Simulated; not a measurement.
# SiH₃Br (singlet): from Hartree-Fock to the top rungs at distance Br1–H2 along a hydrogen transfer = 1.421 Å, cc-pVDZ, part 2 of 2

Gaussian basis; cc-pVDZ, core rule «outside noble gas», up to 19 orbitals frozen. The steps go on from the part before.

**8. CCSDT(Q) on UHF**

Contents of in.yaml:

```yaml
crystal:
  periodic: [false, false, false]
  atoms:
    - {symbol: Br, position_ang: [-1.006124, 0.015876, 0.000000]}
    - {symbol: H, position_ang: [0.414476, 0.015876, 0.000000]}
    - {symbol: Si, position_ang: [2.615876, 0.015876, 0.000000]}
    - {symbol: H, position_ang: [3.228056, -0.858408, 1.090012]}
    - {symbol: H, position_ang: [3.228056, -0.858408, -1.090012]}
basis:
  gaussian: {orbitals: cc-pVDZ}
magnetization: {spin_polarized: true, initial_magnetization: 0}
correlation: {method: ccsdt_q, electrons: outside_noble_gas}
```

The run is started by

```sh
$ dft run in.yaml --threads 1 --pin off --events-out ev --progress --plain --max-ram 2393MiB
```

Standard output (excerpt; [...] marks lines left out):

```text
Functional definition: HF
  name "HF"
  cite "Fock, Z. Phys. 61, 126 (1930) doi:10.1007/BF01340294"
  parent pbe
[...]
1135 factors; integrals over basis functions are off by at most 2.3e-7 eV
[...]
mean field -77905.70503568 eV, -2862.9818536777 hartree, gradient 2.0e-6 eV, S^2 0.391124; 5 other end points of the search recorded, 0 dependent functions left out
determinant -77905.70503568 eV, -2862.9818536777 hartree, with singles and doubles -77912.70991989 eV, -2863.2392784243 hartree
determinant -77904.13101079 eV, -2862.9240093300 hartree, with singles and doubles -77911.08618706 eV, -2863.1796073436 hartree
determinant -77905.61149556 eV, -2862.9784161416 hartree, with singles and doubles -77912.74515522 eV, -2863.2405732987 hartree
determinant -77905.70503568 eV, -2862.9818536777 hartree, with singles and doubles -77912.73053277 eV, -2863.2400359336 hartree
determinant -77905.61149556 eV, -2862.9784161416 hartree, with singles and doubles -77912.74496408 eV, -2863.2405662746 hartree
[...]
19 core orbitals not correlated: weight in the atoms' cores, before any rotation towards them, 1.000 or more for the frozen orbitals, at most 0.000 for the correlated occupied ones
reference -77905.61149556 eV, -2862.9784161416 hartree; 7, 7 occupied and 34, 34 virtual orbitals, 1135 factors
second order -6.00352875 eV of doubles, -0.00000000 eV of singles
cycle   1  -6.81558840 eV  change   -8.1e-1 eV  update   7.8e-2
[...]
cycle  17  -7.30119554 eV  change    4.5e-8 eV  update   1.6e-6
perturbative correction -0.01053914 eV, -0.0003873064 hartree
Total energy: -77912.92323024 eV, -2863.2471174350 hartree
```

Run time: 47 s. Hardware: 1 thread of AMD EPYC 7R43, shared host; peak memory 0.65 GiB.

From the report: ⟨S²⟩ of the determinant 0.000 (pure singlet: 0.00); correlation -7.3117 eV; T1 0.010; largest double amplitude 0.12.

**9. CASSCF and MRCISD+Q, 2 electrons in 2 orbitals**

Edit in.yaml of step 8 so:

```diff
@@ -10,3 +10,2 @@
   gaussian: {orbitals: cc-pVDZ}
-magnetization: {spin_polarized: true, initial_magnetization: 0}
-correlation: {method: ccsdt_q, electrons: outside_noble_gas}
+correlation: {method: fic_mrcisd_q, electrons: outside_noble_gas, active_space: {window: {electrons: 2, orbitals: 2}}}
```

Same command.

Standard output (excerpt; [...] marks lines left out):

```text
Functional definition: HF
  name "HF"
  cite "Fock, Z. Phys. 61, 126 (1930) doi:10.1007/BF01340294"
  parent pbe
[...]
632 factors; integrals over basis functions are off by at most 1.3e-3 eV
[...]
mean field -77905.61144089 eV, -2862.9784141328 hartree, gradient 4.8e-6 eV, S^2 0.000000; 0 other end points of the search recorded, 0 dependent functions left out; unrestricted orbitals would lower it
reference -77905.61144089 eV, -2862.9784141328 hartree; 26, 26 occupied and 34, 34 virtual orbitals, 632 factors
state -77906.14167871 eV, -2862.9979000131 hartree
contracted CI cycle   1: correlation 0.00000000 eV, 0.0000000000 hartree, residual 1.95e1 eV
contracted CI cycle   2: correlation -5.89852909 eV, -0.2167669459 hartree, residual 2.71e0 eV
contracted CI cycle   3: correlation -6.04405811 eV, -0.2221150386 hartree, residual 7.17e-1 eV
[...]
contracted CI cycle   3: correlation -6.08126471 eV, -0.2234823559 hartree, residual 7.92e-1 eV
contracted CI cycle   4: correlation -6.09418715 eV, -0.2239572472 hartree, residual 2.79e-1 eV
contracted CI cycle   5: correlation -6.09598073 eV, -0.2240231597 hartree, residual 1.13e-1 eV
contracted CI cycle   6: correlation -6.09625484 eV, -0.2240332333 hartree, residual 4.36e-2 eV
contracted CI cycle   7: correlation -6.09629537 eV, -0.2240347226 hartree, residual 1.71e-2 eV
contracted CI cycle   8: correlation -6.09630130 eV, -0.2240349406 hartree, residual 5.99e-3 eV
contracted CI cycle   9: correlation -6.09630203 eV, -0.2240349674 hartree, residual 2.13e-3 eV
contracted CI cycle  10: correlation -6.09630211 eV, -0.2240349705 hartree, residual 7.84e-4 eV
state -77906.04446259 eV, -2862.9943273867 hartree; corrected -77912.86922462 eV, -2863.2451327653 hartree
state -77906.14167871 eV, -2862.9979000131 hartree; corrected -77912.87005772 eV, -2863.2451633812 hartree
[...]
Total energy: -77912.87005772 eV, -2863.2451633812 hartree
```

Wall time 3.2 s (1 thread of AMD EPYC 7R43, shared host).

From the report: 4 determinants; active occupations 1.92, 0.08.

**10. CASSCF and NEVPT2, 2 electrons in 2 orbitals**

Edit in.yaml of step 9 so:

```diff
@@ -10,2 +10,2 @@
   gaussian: {orbitals: cc-pVDZ}
-correlation: {method: fic_mrcisd_q, electrons: outside_noble_gas, active_space: {window: {electrons: 2, orbitals: 2}}}
+correlation: {method: sc_nevpt2, electrons: outside_noble_gas, active_space: {window: {electrons: 2, orbitals: 2}}}
```

Launched as before.

Standard output (excerpt; [...] marks lines left out):

```text
Functional definition: HF
  name "HF"
  cite "Fock, Z. Phys. 61, 126 (1930) doi:10.1007/BF01340294"
  parent pbe
[...]
632 factors; integrals over basis functions are off by at most 1.3e-3 eV
[...]
mean field -77905.61144089 eV, -2862.9784141328 hartree, gradient 4.8e-6 eV, S^2 0.000000; 0 other end points of the search recorded, 0 dependent functions left out; unrestricted orbitals would lower it
reference -77905.61144089 eV, -2862.9784141328 hartree; 26, 26 occupied and 34, 34 virtual orbitals, 632 factors
state -77906.14167871 eV, -2862.9979000131 hartree
state -77906.14167871 eV, -2862.9979000131 hartree; corrected -77911.67002316 eV, -2863.2010629244 hartree
state -77906.04446259 eV, -2862.9943273867 hartree
state -77906.04446259 eV, -2862.9943273867 hartree; corrected -77911.58942777 eV, -2863.1981010986 hartree
state -77906.14167871 eV, -2862.9979000131 hartree; corrected -77911.67002316 eV, -2863.2010629244 hartree
[...]
Total energy: -77911.67002316 eV, -2863.2010629244 hartree
```

It took 3 s on 1 thread of AMD EPYC 7R43, shared host.

From the report: 4 determinants; active occupations 1.92, 0.08.

**11. CASSCF and NEVPT2, 14 electrons in 11 orbitals**

Edit in.yaml of step 10 so:

```diff
@@ -10,2 +10,2 @@
   gaussian: {orbitals: cc-pVDZ}
-correlation: {method: sc_nevpt2, electrons: outside_noble_gas, active_space: {window: {electrons: 2, orbitals: 2}}}
+correlation: {method: sc_nevpt2, electrons: outside_noble_gas, active_space: {window: {electrons: 14, orbitals: 11}, shells: [{species: Br, l: s, shell: 4}, {species: Br, l: p, shell: 4}, {species: H, l: s, shell: 1}, {species: Si, l: s, shell: 3}, {species: Si, l: p, shell: 3}]}}
```

Launched as before.

Standard output:

```text
Functional definition: HF
  name "HF"
  cite "Fock, Z. Phys. 61, 126 (1930) doi:10.1007/BF01340294"
  parent pbe
  exchange = exact_x
  correlation = 0
1135 factors; integrals over basis functions are off by at most 2.3e-7 eV
mean field evaluation 1: about -77904.8234 eV, gradient 1.2e1 eV
mean field evaluation 2: about -77904.8255 eV, gradient 1.2e1 eV
mean field evaluation 4: about -77905.5977 eV, gradient 1.3e0 eV
mean field evaluation 8: about -77905.6115 eV, gradient 3.7e-3 eV
mean field -77905.61149556 eV, -2862.9784161416 hartree, gradient 5.0e-6 eV, S^2 0.000000; 0 other end points of the search recorded, 0 dependent functions left out; unrestricted orbitals would lower it
reference -77905.61149556 eV, -2862.9784161416 hartree; 26, 26 occupied and 34, 34 virtual orbitals, 1135 factors
state -77907.47645573 eV, -2863.0469521639 hartree
state -77907.47645573 eV, -2863.0469521639 hartree; corrected -77911.53755856 eV, -2863.1961949401 hartree
Total energy: -77911.53755856 eV, -2863.1961949401 hartree
Checks for a lower state left out: starts, orbital_swaps
```

It took 8 s on 1 thread of AMD EPYC 7R43, shared host.

From the report: 54,692 determinants; active occupations 2.00, 2.00, 2.00, 1.98, 1.97, 1.97, 1.91, 0.09, 0.03, 0.03, 0.02.

**12. How many determinants matter**

Natural occupations of the CASSCF valence state about the gap (report; correlated orbitals 3 to 11): 1.999, 1.983, 1.973, 1.973, 1.911, 0.086, 0.027, 0.026, 0.022. The count of effectively unpaired electrons, Σ n²(2 − n)², is 0.07; a single determinant of this spin has 0.

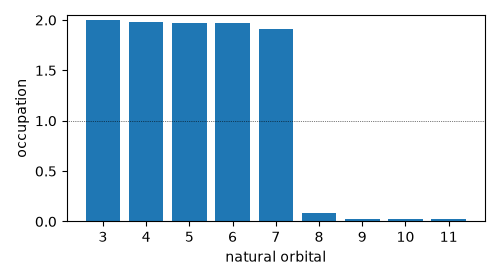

Natural occupations of the CASSCF valence state.

**13. The ladder**

No level here is safe as a reference; RCCSDT(Q) serves as a yardstick only. Rows without a time come out of other runs: HF, MP2 and CCSD of CCSD(T), CCSDT of CCSDT(Q), CASSCF and MRCISD of the multireference runs. The times of RCCSD(T) include forces.

Differences are taken before rounding.

```csv
method,energy from the lowest RHF (kJ/mol),from RCCSDT(Q) (kJ/mol),time
RHF,0.0,+705.5,
UHF,-9.0,+696.5,2.8 s
RMP2,-579.2,+126.2,
CISD,-621.1,+84.4,1.5 s
RCCSD,-688.3,+17.2,
RCCSD(T),-702.1,+3.4,2.3 s
BCCD(T),-702.1,+3.4,1.4 s
RCCSDT,-704.5,+1.0,
RCCSDT(Q),-705.5,0,13 s
CASSCF pair,-51.2,+654.3,
NEVPT2 pair,-584.6,+120.9,3 s
MRCISD pair,-635.5,+70.0,
MRCISD+Q pair,-700.4,+5.1,3.2 s
CASSCF valence,-179.9,+525.5,
NEVPT2 valence,-571.8,+133.7,8 s
```

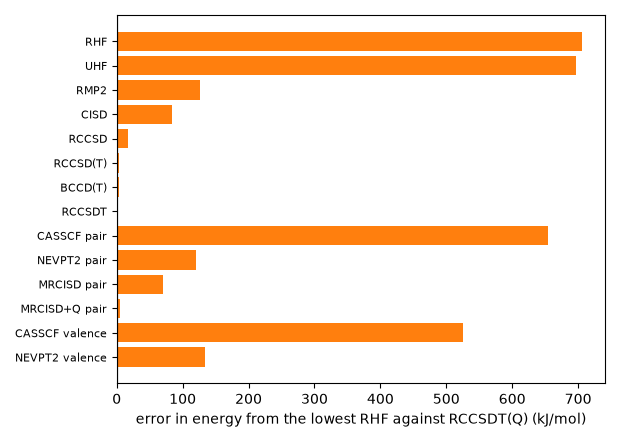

How far each level lands from RCCSDT(Q).

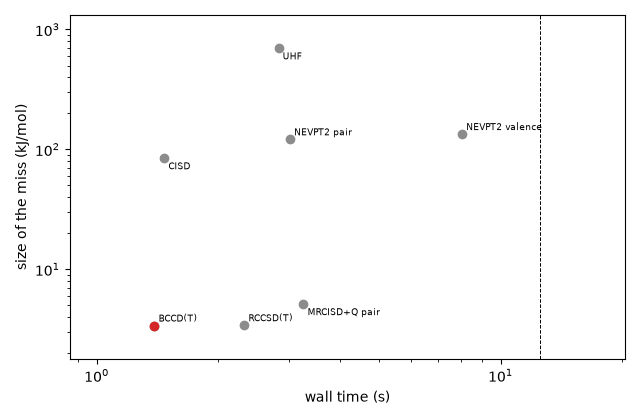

Accuracy for the time spent; red marks the levels that beat every quicker one drawn (of those quicker than the yardstick), and the dashed line is the time of RCCSDT(Q). Times are from a shared host.

Not comparable, so not listed: CCSD(T) on UHF; CCSDT(Q) on UHF (they don't share determinant, frozen orbitals or solution with the rows shown, or repeat one).

**14. What came out**

This closing draws on all 2 parts.

```
                      quantity          value
RCCSDT(Q) below the RHF energy     -7.3118 eV
           RMP2 from RCCSDT(Q)  +126.2 kJ/mol
          RCCSD from RCCSDT(Q)   +17.2 kJ/mol
       RCCSD(T) from RCCSDT(Q)    +3.4 kJ/mol
    NEVPT2 pair from RCCSDT(Q)  +120.9 kJ/mol
  MRCISD+Q pair from RCCSDT(Q)    +5.1 kJ/mol
 NEVPT2 valence from RCCSDT(Q)  +133.7 kJ/mol
                 T1 diagnostic          0.010
effectively unpaired electrons           0.07
```

RCCSD(T) misses by +3.4 kJ/mol, 0.5 % of the correlation energy. One determinant dominates. Warnings: restricted reference is unstable; spin contamination.
